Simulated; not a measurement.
BaTiO3 (Pm-3m): birefringence under uniaxial strain

Cubic BaTiO3 (Pm-3m) is strained along the cube axis z = [001] with x and y held fixed, and the static electronic response is computed along x and z.

Cell: a, b, c = 4.006, 4.006, 4.006 Å (primitive vectors), 5 atoms.

Method: PBE, independent particles, k-mesh 6×6×6 with interpolation inside its cells, Gaussian parameter 0.1 eV.

Launch of the response step: `dft run input.yaml --threads 4 --pin off --max-ram 8192MiB --backend cpu --events-out ev --progress --plain --runs-dir out`. The series took 1.7 min in all, on 4 threads of Intel(R) Xeon(R) Platinum 8488C (Sapphire Rapids), on a shared host.

| strain along z (%) | ε∞ along x | ε∞ along z | ε_z − ε_x |
| --- | --- | --- | --- |
| -2.0 | 6.7669 | 6.8587 | +0.0919 |
| -1.0 | 6.8002 | 6.8467 | +0.0466 |
| +0.0 | 6.8345 | 6.8345 | +0.0000 |
| +1.0 | 6.8702 | 6.8245 | -0.0457 |
| +2.0 | ? | ? | ? |
| +3.0 | 6.9396 | 6.8122 | -0.1274 |

To first order the splitting is linear in the strain, ε_z − ε_x = −ε² (p₁₁ − p₁₂) · strain.

Working, on the rows shown:

| x = strain | y = ε_z − ε_x |
| --- | --- |
| -0.02 | 0.0919 |
| -0.01 | 0.0466 |
| 0 | 0 |
| 0.01 | -0.0457 |
| 0.03 | -0.1274 |

Means: x̄ = 0.002, ȳ = -0.00692. Σ(x − x̄)(y − ȳ) = -0.006514, Σ(x − x̄)² = 0.00148. Slope = -0.006514 / 0.00148 = -4.401; intercept = ȳ − slope · x̄ = 0.0018824. The line misses the rows shown by at most 0.0036.

Question: Predict the last column of the withheld row from the fit.

Answer: At x = 0.02 the line gives y = -0.086142. The run gave -0.0875, so the interpolation is off by 0.0014, 0.6 % of the range in the table.

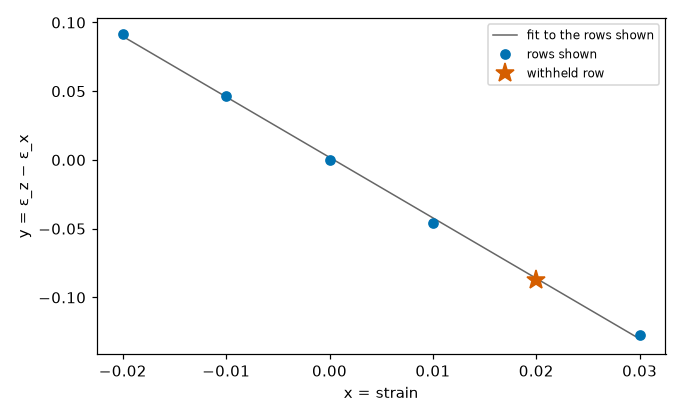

Between the rows on either side of x = 0 the slope is (-0.0457 − 0.0466) / (0.01 − (-0.01)) = -4.615. So p₁₁ − p₁₂ = +4.62 / 6.83² = +0.099, and 1 % of strain gives n_z − n_x = -0.0088. These are long-wavelength values at fixed fractional positions; over small gaps they hang strongly on the gap. Excitons are left out and so are local fields; PBE gaps are as a rule too small. Spin-orbit coupling is left out.
